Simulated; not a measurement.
# C10H11ClOTi: single points with varied inputs

How do the results and run time of C10H11ClOTi respond when the settings are drawn wide?

Method: the settings change from run to run; program: unnamed code, Gaussian basis.

**1. The geometry**

An earlier PBE0-D4 in a triple-zeta def2 set relaxation fixed the geometry.

SMILES `[OH][Ti]12345678([Cl])([C@H]9[C@@H]1[C@@H]2[C@@H]3[C@H]94)[C@H]1[C@@H]5[C@@H]6[C@@H]7[C@H]18`, 24 atoms, charge 0, spin multiplicity 1.

Atoms are counted from 1 here; the program's logs count them from 0.

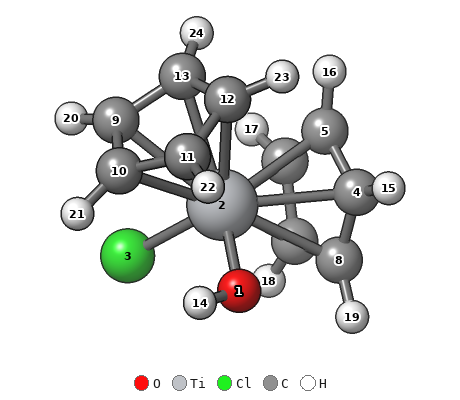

The structure; oxygen red, titanium light grey, chlorine green, carbon grey, hydrogen white; atoms are numbered from 1 in the order of the file.

Coordinates:

```
O     0.1661   -1.6781   -1.4194
Ti    0.1147   -0.5082    0.0212
Cl    0.7962   -2.0234    1.6779
C    -1.9870    0.2286   -0.8006
C    -1.7150    0.9827    0.3617
C    -1.6868    0.1020    1.4552
C    -1.9963   -1.1935    0.9742
C    -2.1921   -1.1100   -0.4069
C     2.1004    0.5348    0.9166
C     2.4608   -0.0861   -0.3001
C     1.7761    0.5682   -1.3387
C     0.9582    1.5580   -0.7687
C     1.1753    1.5446    0.6346
H     1.0421   -1.9211   -1.7261
H    -2.0309    0.6058   -1.8113
H    -1.5390    2.0459    0.3987
H    -1.4514    0.3559    2.4778
H    -2.0097   -2.0951    1.5635
H    -2.3529   -1.9421   -1.0725
H     2.4346    0.2365    1.8964
H     3.1225   -0.9334   -0.3969
H     1.8099    0.3171   -2.3878
H     0.3015    2.2223   -1.3083
H     0.7025    2.1884    1.3597
```

**2. BHLYP/aug-cc-pVDZ**

Set apart from the defaults: a point charge of 2.00 e beside it, the search for lower states set to full.

File in.yaml:

```yaml
crystal:
  periodic: [false, false, false]
  atoms:
    - {symbol: O, position_ang: [0.166123, -1.678057, -1.419427]}
    - {symbol: Ti, position_ang: [0.114706, -0.508167, 0.021173]}
    - {symbol: Cl, position_ang: [0.796197, -2.023386, 1.677907]}
    - {symbol: C, position_ang: [-1.986971, 0.228642, -0.800648]}
    - {symbol: C, position_ang: [-1.714985, 0.982725, 0.361676]}
    - {symbol: C, position_ang: [-1.686787, 0.101988, 1.455236]}
    - {symbol: C, position_ang: [-1.996298, -1.193509, 0.974180]}
    - {symbol: C, position_ang: [-2.192117, -1.110033, -0.406892]}
    - {symbol: C, position_ang: [2.100435, 0.534835, 0.916645]}
    - {symbol: C, position_ang: [2.460829, -0.086083, -0.300110]}
    - {symbol: C, position_ang: [1.776116, 0.568173, -1.338733]}
    - {symbol: C, position_ang: [0.958214, 1.557953, -0.768677]}
    - {symbol: C, position_ang: [1.175302, 1.544619, 0.634570]}
    - {symbol: H, position_ang: [1.042073, -1.921093, -1.726128]}
    - {symbol: H, position_ang: [-2.030902, 0.605779, -1.811307]}
    - {symbol: H, position_ang: [-1.538962, 2.045897, 0.398704]}
    - {symbol: H, position_ang: [-1.451450, 0.355869, 2.477788]}
    - {symbol: H, position_ang: [-2.009652, -2.095095, 1.563524]}
    - {symbol: H, position_ang: [-2.352883, -1.942054, -1.072518]}
    - {symbol: H, position_ang: [2.434553, 0.236509, 1.896360]}
    - {symbol: H, position_ang: [3.122524, -0.933407, -0.396928]}
    - {symbol: H, position_ang: [1.809948, 0.317118, -2.387768]}
    - {symbol: H, position_ang: [0.301516, 2.222347, -1.308289]}
    - {symbol: H, position_ang: [0.702472, 2.188413, 1.359682]}
basis:
  gaussian: {orbitals: aug-cc-pVDZ, point_charges: [{charge: 2.00, position_ang: [8.116, 0.036, -0.997]}]}
hamiltonian: {xc: {name: BHLYP}}
scf: {lower_state_search: full}
output: {forces: true}
```

The run is started by

```bash
dft run in.yaml --threads 11 --pin off --events-out ev --progress --plain --max-ram 110592MiB --backend cuda --devices 0, --max-vram 75GiB
```

Output (excerpt; [...] marks lines left out):

```text
Functional definition: BHLYP
  name "BHLYP"
  cite "Becke, J. Chem. Phys. 98, 1372 (1993) doi:10.1063/1.464304"
  cite "Becke, Phys. Rev. A 38, 3098 (1988) doi:10.1103/PhysRevA.38.3098"
  cite "Lee, Yang & Parr, Phys. Rev. B 37, 785 (1988) doi:10.1103/PhysRevB.37.785"
[...]
4394 factors; integrals over basis functions are off by at most 6.5e-4 eV
[...]
mean field -48231.12329106 eV, -1772.4610887168 hartree, gradient 6.5e-5 eV, S^2 0.000000; 6 other end points of the search recorded, 0 dependent functions left out
[...]
reference -48231.12368617 eV, -1772.4611032369 hartree; 59, 59 occupied and 379, 379 virtual orbitals, 4394 factors
Total energy: -48231.12368617 eV, -1772.4611032369 hartree
Atom 0 at     0.166123    -1.678057    -1.419427 Å, force     0.543088    -0.002051    -0.115879 eV/Å
Atom 1 at     0.114706    -0.508167     0.021173 Å, force    -0.841746    -0.420665     0.033141 eV/Å
Atom 2 at     0.796197    -2.023386     1.677907 Å, force     0.169589    -0.131829     0.085752 eV/Å
Atom 3 at    -1.986971     0.228642    -0.800648 Å, force     0.064141    -0.014824    -0.128898 eV/Å
Atom 4 at    -1.714985     0.982725     0.361676 Å, force     0.027773     0.106543     0.067636 eV/Å
Atom 5 at    -1.686787     0.101988     1.455236 Å, force     0.119343     0.075375     0.091129 eV/Å
Atom 6 at    -1.996298    -1.193509     0.974180 Å, force     0.064134    -0.099353     0.070819 eV/Å
[...]
Atom 8 at     2.100435     0.534835     0.916645 Å, force     0.130531     0.234269     0.254983 eV/Å
Atom 9 at     2.460829    -0.086083    -0.300110 Å, force     0.553746     0.096962    -0.065822 eV/Å
Atom 10 at     1.776116     0.568173    -1.338733 Å, force     0.024558     0.255040    -0.283278 eV/Å
Atom 11 at     0.958214     1.557953    -0.768677 Å, force     0.151255     0.108478    -0.165405 eV/Å
Atom 12 at     1.175302     1.544619     0.634570 Å, force     0.172282     0.094773     0.104743 eV/Å
Atom 13 at     1.042073    -1.921093    -1.726128 Å, force    -0.474140    -0.025806     0.085390 eV/Å
Atom 14 at    -2.030902     0.605779    -1.811307 Å, force    -0.051350    -0.020645     0.060670 eV/Å
Atom 15 at    -1.538962     2.045897     0.398704 Å, force    -0.070217    -0.059548     0.007397 eV/Å
Atom 16 at    -1.451450     0.355869     2.477788 Å, force    -0.071946    -0.007301    -0.044851 eV/Å
Atom 17 at    -2.009652    -2.095095     1.563524 Å, force    -0.057771     0.055329    -0.029857 eV/Å
Atom 18 at    -2.352883    -1.942054    -1.072518 Å, force    -0.028858     0.051481     0.045112 eV/Å
Atom 19 at     2.434553     0.236509     1.896360 Å, force    -0.080190     0.009142    -0.037623 eV/Å
Atom 20 at     3.122524    -0.933407    -0.396928 Å, force    -0.165403    -0.104762     0.011160 eV/Å
Atom 21 at     1.809948     0.317118    -2.387768 Å, force    -0.065838    -0.005922     0.054091 eV/Å
Atom 22 at     0.301516     2.222347    -1.308289 Å, force     0.045858    -0.053567     0.033430 eV/Å
Atom 23 at     0.702472     2.188413     1.359682 Å, force     0.031467    -0.055318    -0.045633 eV/Å
Dipole moment:    -1.138647     0.734113    -0.189197 e Å
```

It took 7.5 s on 1 × H100 with 11 threads of AMD EPYC 7R13, shared host.

Largest force 0.942 eV/Å, dipole 6.57 D.

**3. B2GP-PLYP/x2c-TZVPPall**

Set apart from the defaults: the search for lower states set to light.

in.yaml: that of step 2 with these lines changed.

```diff
@@ -28,5 +28,5 @@
 basis:
-  gaussian: {orbitals: aug-cc-pVDZ, point_charges: [{charge: 2.00, position_ang: [8.116, 0.036, -0.997]}]}
-hamiltonian: {xc: {name: BHLYP}}
-scf: {lower_state_search: full}
+  gaussian: {orbitals: x2c-TZVPPall}
+hamiltonian: {xc: {name: B2GP-PLYP}}
+scf: {lower_state_search: light}
 output: {forces: true}
```

Same command.

Output (excerpt; [...] marks lines left out):

```text
Functional definition: B2GP-PLYP
  name "B2GP-PLYP"
  cite "Karton, Tarnopolsky, Lamère, Schatz & Martin, J. Phys. Chem. A 112, 12868 (2008) doi:10.1021/jp801805p"
  cite "Becke, Phys. Rev. A 38, 3098 (1988) doi:10.1103/PhysRevA.38.3098"
  cite "Lee, Yang & Parr, Phys. Rev. B 37, 785 (1988) doi:10.1103/PhysRevB.37.785"
[...]
3680 factors; integrals over basis functions are off by at most 1.4e-3 eV
[...]
mean field -48352.95659836 eV, -1776.9383801784 hartree, gradient 5.1e-6 eV, S^2 0.000000; 0 other end points of the search recorded, 0 dependent functions left out
21 core orbitals not correlated: weight in the atoms' cores, before any rotation towards them, 1.000 or more for the frozen orbitals, at most 0.000 for the correlated occupied ones
reference -48352.95676814 eV, -1776.9383864177 hartree; 38, 38 occupied and 542, 542 virtual orbitals, 3680 factors
[...]
Atom 14 at    -2.030902     0.605779    -1.811307 Å, force     0.005218    -0.055324     0.149789 eV/Å
Atom 15 at    -1.538962     2.045897     0.398704 Å, force    -0.031624    -0.161587    -0.004926 eV/Å
Atom 16 at    -1.451450     0.355869     2.477788 Å, force    -0.035305    -0.036237    -0.152550 eV/Å
Atom 17 at    -2.009652    -2.095095     1.563524 Å, force     0.001464     0.144539    -0.095940 eV/Å
Atom 18 at    -2.352883    -1.942054    -1.072518 Å, force     0.027900     0.127008     0.102119 eV/Å
Atom 19 at     2.434553     0.236509     1.896360 Å, force    -0.053286     0.050836    -0.157592 eV/Å
Atom 20 at     3.122524    -0.933407    -0.396928 Å, force    -0.106037     0.124140     0.010453 eV/Å
Atom 21 at     1.809948     0.317118    -2.387768 Å, force    -0.004893     0.034443     0.163374 eV/Å
Atom 22 at     0.301516     2.222347    -1.308289 Å, force     0.100862    -0.095236     0.079771 eV/Å
Atom 23 at     0.702472     2.188413     1.359682 Å, force     0.073486    -0.092939    -0.108859 eV/Å
Dipole moment:    -0.039726     0.730561    -0.347786 e Å
```

Wall time 8.5 s (1 × H100 with 11 threads of AMD EPYC 7R13, shared host); peak host memory 6.3 GiB.

Largest force 0.428 eV/Å, dipole 3.89 D.

**4. r2SCANh/def2-mTZVP**

Set apart from the defaults: charge +1, multiplicity 2, density fitting with def2-universal-jkfit, D3(BJ) dispersion.

in.yaml: that of step 3 with these lines changed.

```diff
@@ -28,5 +28,5 @@
 basis:
-  gaussian: {orbitals: x2c-TZVPPall}
-hamiltonian: {xc: {name: B2GP-PLYP}}
-scf: {lower_state_search: light}
-output: {forces: true}
+  gaussian: {orbitals: def2-mTZVP, fitting: {mean_field: def2-universal-jkfit}}
+total_charge: 1
+magnetization: {spin_polarized: true, initial_magnetization: 1}
+hamiltonian: {xc: {name: r2SCANh}, dispersion: d3bj}
```

The command is unchanged.

Output (excerpt; [...] marks lines left out):

```text
Warning: the engine holds no damping parameters fitted to this dispersion correction and functional, so the run takes those fitted to r2scanh beside the three-body term, which d3bj leaves out (hamiltonian.dispersion, under Limitations)
Functional definition: r2SCANh
  name "r2SCANh"
  cite "Bursch, Neugebauer, Ehlert & Grimme, J. Chem. Phys. 156, 134105 (2022) doi:10.1063/5.0086040"
  cite "Furness, Kaplan, Ning, Perdew & Sun, J. Phys. Chem. Lett. 11, 8208 (2020) doi:10.1021/acs.jpclett.0c02405"
  cite "Furness, Kaplan, Ning, Perdew & Sun, J. Phys. Chem. Lett. 11, 9248 (2020) doi:10.1021/acs.jpclett.0c03077"
  parent r2scan
[...]
1417 factors; integrals over basis functions are off by at most 8.7e-1 eV
[...]
mean field -48224.50103259 eV, -1772.2177252068 hartree, gradient 2.8e-5 eV, S^2 0.766545; 6 other end points of the search recorded, 0 dependent functions left out
reference -48224.50105085 eV, -1772.2177258779 hartree; 59, 58 occupied and 243, 244 virtual orbitals, 1417 factors
Total energy: -48224.81772098 eV, -1772.2293632906 hartree
```

Run time: 4.4 s. Hardware: 1 × H100 with 11 threads of AMD EPYC 7R13, shared host.

⟨S²⟩ 0.767.

**5. r2SCAN/aug-cc-pVDZ**

Options: charge +1, multiplicity 2, finite nuclei, rVV10 dispersion, the search for lower states set to light.

in.yaml: that of step 4 with these lines changed.

```diff
@@ -28,5 +28,6 @@
 basis:
-  gaussian: {orbitals: def2-mTZVP, fitting: {mean_field: def2-universal-jkfit}}
+  gaussian: {orbitals: aug-cc-pVDZ, nuclear_model: gaussian}
 total_charge: 1
 magnetization: {spin_polarized: true, initial_magnetization: 1}
-hamiltonian: {xc: {name: r2SCANh}, dispersion: d3bj}
+hamiltonian: {xc: {name: r2SCAN}, dispersion: rvv10}
+scf: {lower_state_search: light}
```

The command is unchanged.

Output (excerpt; [...] marks lines left out):

```text
Functional definition: r2SCAN+rVV10
  name "r2SCAN+rVV10"
  cite "Furness, Kaplan, Ning, Perdew & Sun, J. Phys. Chem. Lett. 11, 8208 (2020) doi:10.1021/acs.jpclett.0c02405"
  cite "Furness, Kaplan, Ning, Perdew & Sun, J. Phys. Chem. Lett. 11, 9248 (2020) doi:10.1021/acs.jpclett.0c03077"
  cite "Vydrov & Van Voorhis, J. Chem. Phys. 133, 244103 (2010) doi:10.1063/1.3521275"
  cite "Sabatini, Gorni & de Gironcoli, Phys. Rev. B 87, 041108(R) (2013) doi:10.1103/PhysRevB.87.041108"
  cite "Ning et al., Phys. Rev. B 106, 075422 (2022) doi:10.1103/PhysRevB.106.075422"
  parent "r2scan"
[...]
4012 factors; their error is unknown
[...]
mean field -48219.77768672 eV, -1772.0441454476 hartree, gradient 2.7e-5 eV, S^2 0.761338; 8 other end points of the search recorded, 0 dependent functions left out
reference -48219.77775574 eV, -1772.0441479842 hartree; 59, 58 occupied and 379, 380 virtual orbitals, 4012 factors
Total energy: -48219.77775574 eV, -1772.0441479842 hartree
```

It took 9 s on 1 × H100 with 11 threads of AMD EPYC 7R13, shared host.

⟨S²⟩ 0.761.

**6. wB97X/def2-TZVPD**

Set apart from the defaults: atoms shaken by 0.08 Å, finite nuclei, the search for lower states set to full.

File in.yaml:

```yaml
crystal:
  periodic: [false, false, false]
  atoms:
    - {symbol: O, position_ang: [0.189689, -1.686206, -1.470982]}
    - {symbol: Ti, position_ang: [0.010346, -0.471819, -0.068769]}
    - {symbol: Cl, position_ang: [0.908636, -2.104023, 1.612129]}
    - {symbol: C, position_ang: [-1.996552, 0.232789, -0.808182]}
    - {symbol: C, position_ang: [-1.769089, 1.043015, 0.343646]}
    - {symbol: C, position_ang: [-1.717472, 0.210560, 1.438743]}
    - {symbol: C, position_ang: [-1.872862, -1.251993, 0.921935]}
    - {symbol: C, position_ang: [-2.200392, -1.019185, -0.344473]}
    - {symbol: C, position_ang: [2.263676, 0.663626, 0.945371]}
    - {symbol: C, position_ang: [2.594976, -0.025635, -0.354129]}
    - {symbol: C, position_ang: [1.675467, 0.613317, -1.365112]}
    - {symbol: C, position_ang: [1.034276, 1.787703, -0.848686]}
    - {symbol: C, position_ang: [1.256257, 1.533256, 0.688976]}
    - {symbol: H, position_ang: [1.109597, -2.044674, -1.812224]}
    - {symbol: H, position_ang: [-2.006438, 0.658434, -1.727488]}
    - {symbol: H, position_ang: [-1.613367, 2.040715, 0.229353]}
    - {symbol: H, position_ang: [-1.556106, 0.532520, 2.393243]}
    - {symbol: H, position_ang: [-2.084739, -2.237823, 1.639409]}
    - {symbol: H, position_ang: [-2.429976, -2.019008, -1.154092]}
    - {symbol: H, position_ang: [2.486534, 0.386037, 1.886714]}
    - {symbol: H, position_ang: [3.140178, -0.923236, -0.341571]}
    - {symbol: H, position_ang: [1.683142, 0.353812, -2.335514]}
    - {symbol: H, position_ang: [0.228129, 2.296463, -1.252315]}
    - {symbol: H, position_ang: [0.827734, 2.098348, 1.242544]}
basis:
  gaussian: {orbitals: def2-TZVPD, nuclear_model: gaussian}
hamiltonian: {xc: {name: wB97X}}
scf: {lower_state_search: full}
```

The command is unchanged.

Output (excerpt; [...] marks lines left out):

```text
Functional definition: wB97X
  name "wB97X"
  cite "Chai & Head-Gordon, J. Chem. Phys. 128, 084106 (2008) doi:10.1063/1.2834918"
  cite "Becke, J. Chem. Phys. 107, 8554 (1997) doi:10.1063/1.475007"
[...]
  # The coefficients of nought are those of the uniform gas.
[...]
      + exact_x_lr(omega)
[...]
      + integral(e_c_pw_opposite_spin*poly(b97_u_opposite, 1, cos1, cos2, cos3, cos4))
3245 factors; their error is unknown
1017 factors; integrals over basis functions are off by at most 2.9e-5 eV
[...]
mean field -48234.06534132 eV, -1772.5692070699 hartree, gradient 8.0e-5 eV, S^2 0.000000; 3 other end points of the search recorded, 0 dependent functions left out
reference -48234.06526851 eV, -1772.5692043940 hartree; 59, 59 occupied and 544, 544 virtual orbitals, 3245 factors
Total energy: -48234.06526851 eV, -1772.5692043940 hartree
```

Run time: 7.5 s. Hardware: 1 × H100 with 11 threads of AMD EPYC 7R13, shared host.

**7. wPBEh/pcseg-2**

Set apart from the defaults: charge +1, multiplicity 2, restricted open-shell orbitals, a grid of angular degree 47, a point charge of 0.50 e beside it.

File in.yaml:

```yaml
crystal:
  periodic: [false, false, false]
  atoms:
    - {symbol: O, position_ang: [0.166123, -1.678057, -1.419427]}
    - {symbol: Ti, position_ang: [0.114706, -0.508167, 0.021173]}
    - {symbol: Cl, position_ang: [0.796197, -2.023386, 1.677907]}
    - {symbol: C, position_ang: [-1.986971, 0.228642, -0.800648]}
    - {symbol: C, position_ang: [-1.714985, 0.982725, 0.361676]}
    - {symbol: C, position_ang: [-1.686787, 0.101988, 1.455236]}
    - {symbol: C, position_ang: [-1.996298, -1.193509, 0.974180]}
    - {symbol: C, position_ang: [-2.192117, -1.110033, -0.406892]}
    - {symbol: C, position_ang: [2.100435, 0.534835, 0.916645]}
    - {symbol: C, position_ang: [2.460829, -0.086083, -0.300110]}
    - {symbol: C, position_ang: [1.776116, 0.568173, -1.338733]}
    - {symbol: C, position_ang: [0.958214, 1.557953, -0.768677]}
    - {symbol: C, position_ang: [1.175302, 1.544619, 0.634570]}
    - {symbol: H, position_ang: [1.042073, -1.921093, -1.726128]}
    - {symbol: H, position_ang: [-2.030902, 0.605779, -1.811307]}
    - {symbol: H, position_ang: [-1.538962, 2.045897, 0.398704]}
    - {symbol: H, position_ang: [-1.451450, 0.355869, 2.477788]}
    - {symbol: H, position_ang: [-2.009652, -2.095095, 1.563524]}
    - {symbol: H, position_ang: [-2.352883, -1.942054, -1.072518]}
    - {symbol: H, position_ang: [2.434553, 0.236509, 1.896360]}
    - {symbol: H, position_ang: [3.122524, -0.933407, -0.396928]}
    - {symbol: H, position_ang: [1.809948, 0.317118, -2.387768]}
    - {symbol: H, position_ang: [0.301516, 2.222347, -1.308289]}
    - {symbol: H, position_ang: [0.702472, 2.188413, 1.359682]}
basis:
  gaussian: {orbitals: pcseg-2, final_grid: {core_spheres: 20, valence_spheres: 16, degree: 47}, point_charges: [{charge: 0.50, position_ang: [5.938, -0.600, 0.738]}]}
total_charge: 1
magnetization: {spin_polarized: false, initial_magnetization: 1}
hamiltonian: {xc: {name: wPBEh}}
output: {forces: true}
```

Same command.

Output (excerpt; [...] marks lines left out):

```text
Functional definition: wPBEh
  name "wPBEh"
  cite "Heyd, Scuseria & Ernzerhof, J. Chem. Phys. 118, 8207 (2003) doi:10.1063/1.1564060"
  cite "Krukau, Vydrov, Izmaylov & Scuseria, J. Chem. Phys. 125, 224106 (2006) doi:10.1063/1.2404663"
  cite "Heyd & Scuseria, J. Chem. Phys. 120, 7274 (2004) doi:10.1063/1.1668634"
  cite "Ernzerhof & Perdew, J. Chem. Phys. 109, 3313 (1998) doi:10.1063/1.476928"
  cite "Perdew, Burke & Ernzerhof, Phys. Rev. Lett. 77, 3865 (1996) doi:10.1103/PhysRevLett.77.3865"
  parent pbe
[...]
3122 factors; their error is unknown
178 factors; integrals over basis functions are off by at most 2.2e-7 eV
[...]
mean field -48212.25455856 eV, -1771.7676755874 hartree, gradient 2.2e-5 eV, S^2 0.750000; 7 other end points of the search recorded, 0 dependent functions left out
[...]
Atom 14 at    -2.030902     0.605779    -1.811307 Å, force    -0.106766    -0.017039     0.024456 eV/Å
Atom 15 at    -1.538962     2.045897     0.398704 Å, force    -0.218235     0.029893     0.033442 eV/Å
Atom 16 at    -1.451450     0.355869     2.477788 Å, force    -0.094249     0.001696    -0.004846 eV/Å
Atom 17 at    -2.009652    -2.095095     1.563524 Å, force    -0.252670    -0.027661     0.079330 eV/Å
Atom 18 at    -2.352883    -1.942054    -1.072518 Å, force    -0.114084     0.004832    -0.005623 eV/Å
Atom 19 at     2.434553     0.236509     1.896360 Å, force     0.035233     0.082203     0.038177 eV/Å
Atom 20 at     3.122524    -0.933407    -0.396928 Å, force     0.011921    -0.004594    -0.081099 eV/Å
Atom 21 at     1.809948     0.317118    -2.387768 Å, force     0.048057     0.043189     0.013605 eV/Å
Atom 22 at     0.301516     2.222347    -1.308289 Å, force     0.129817     0.100002    -0.029628 eV/Å
Atom 23 at     0.702472     2.188413     1.359682 Å, force     0.106566     0.065753    -0.010968 eV/Å
Dipole moment:    -0.489485     0.707294    -0.275788 e Å
```

Run time: 11 s. Hardware: 1 × H100 with 11 threads of AMD EPYC 7R13, shared host.

Largest force 1.739 eV/Å.

[end of part 1 of 2]
